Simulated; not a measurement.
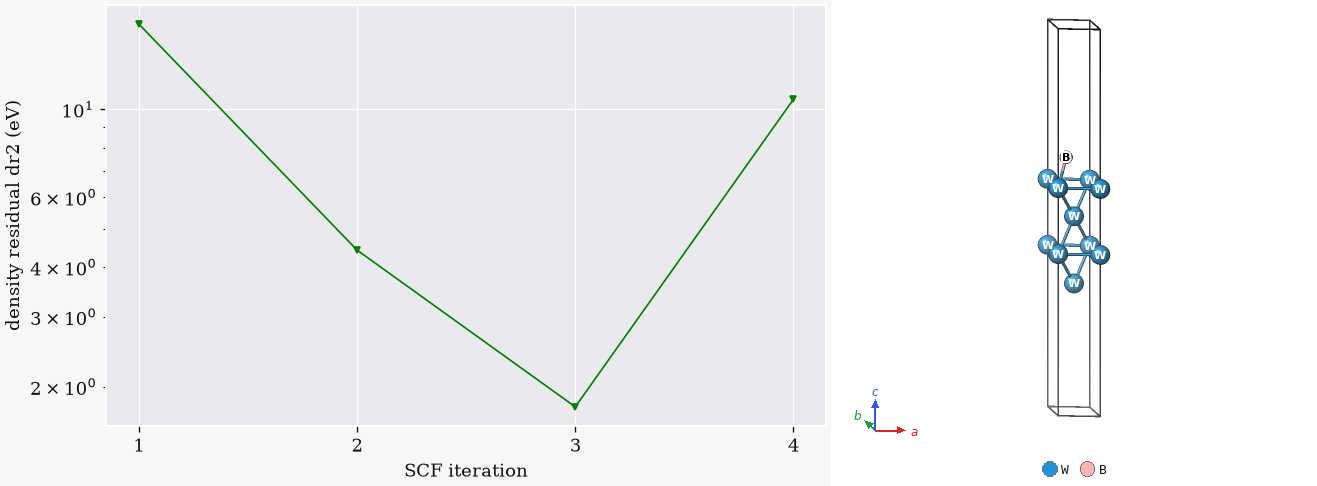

Beside the plot: the structure.

The plot shows the SCF iterations of a calculation: density residual dr2.

BW4 (slab, 5 atoms in the cell), run with an electronic-structure code.

```
crystal:
  lattice:
    - [2.731756133, 0.0, 0.0]
    - [-0.9105853777, 2.5755243816, 0.0]
    - [0.0, 0.0, 25.6914086276]
  atoms:
    - { symbol: W, position: [0.5, 0.5, 0.330849901] }
    - { symbol: W, position: [0.0, 0.0, 0.4176676218] }
    - { symbol: W, position: [0.5, 0.5, 0.504557248] }
    - { symbol: W, position: [0.0, 0.0, 0.5882011991] }
    - { symbol: B, position: [0.25, 0.25, 0.6624936987] }
kpoints:
  mp_grid: { grid: [11, 11, 1] }
hamiltonian:
  xc: revpbe
  hubbard: { sites: [{ species: W, l: d, u_eff: 8.0 }], double_counting: amf }
scf:
  occupations: { method: gaussian, width: 0.1 }
  algorithm: direct_min
output:
  forces: true
  eigenvalues: true
efield:
  axis: 3
  dipole_correction: true
  ramp_width: 0.04
```

Launched with:
```bash
dft run input.yaml --threads 1 --pin off --max-ram 2560MiB --backend cpu --events-out ev --progress --plain --runs-dir out
```

Was self-consistency reached?

Answer. It was still iterating, at step 4, when the time limit ended it. The residual wanders between about 1.8 and 16 over the last 4 steps, with no lasting fall.

Time and hardware: the run behind this (5 atoms in its input) was stopped at its time limit after 1.9 min of wall time on one thread of Arm Neoverse V2, with a peak memory of 0.75 GiB. The host was shared, and the program was a development build.
